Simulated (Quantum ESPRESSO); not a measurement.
# Density of states of PbSe monolayer

PbSe monolayer; a = 4.450 Å and b = 4.310 Å in the plane. Calculated in Quantum ESPRESSO with the LDA functional (a plane-wave cutoff of 544 eV and 6 × 6 × 1 k-points). The curves are smoothed (Gaussian, σ = 0.23 eV). Zero is the top of the valence band.

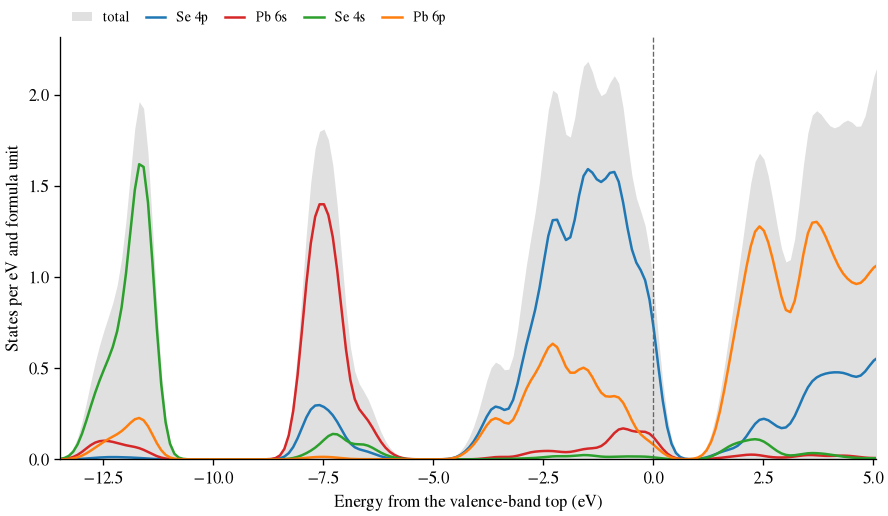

The uppermost 1 eV of the filled states is mainly Se 4p (75 %) with Pb 6p (13 %). A gap of 1.5 eV follows; the lowest empty states (up to 1.5 eV above the edge) are mainly Pb 6p (77 %) with Se 4p (11 %). The filled states in the plot form three groups, at least 1.9 eV from each other: 6 electrons per formula unit between −4.2 and 0.0 eV (Se 4p leads), 2 electrons per formula unit between −8.1 and −6.1 eV (Pb 6s leads) and 2 electrons per formula unit between −12.9 and −11.4 eV (Se 4s leads). The highest peak of filled states in the plot, at about −1.5 eV, is mostly Se 4p (72 %) with Pb 6p (23 %).

LDA as a rule gives too small a gap. Spin–orbit coupling is left out. It splits the 6p states of Pb by over 1 eV, which narrows such gaps, often by several tenths of an eV.

Measured cost of this study's runs, whether or not they are used above (LDA, PbSe, 4 atoms, k-mesh 6×6×1, cutoff 544.2 eV), all on 8 MPI ranks of Arm Neoverse V1, shared host:

| program | run | wall time |
| --- | --- | --- |
| Quantum ESPRESSO's pw.x | SCF | 28 s |
| Quantum ESPRESSO's projwfc.x | projections | 1.1 s |

Each time is that of one step. Some steps read the files of earlier runs, which need not all be listed here.

[This study's Quantum ESPRESSO runs used version 7.5.]
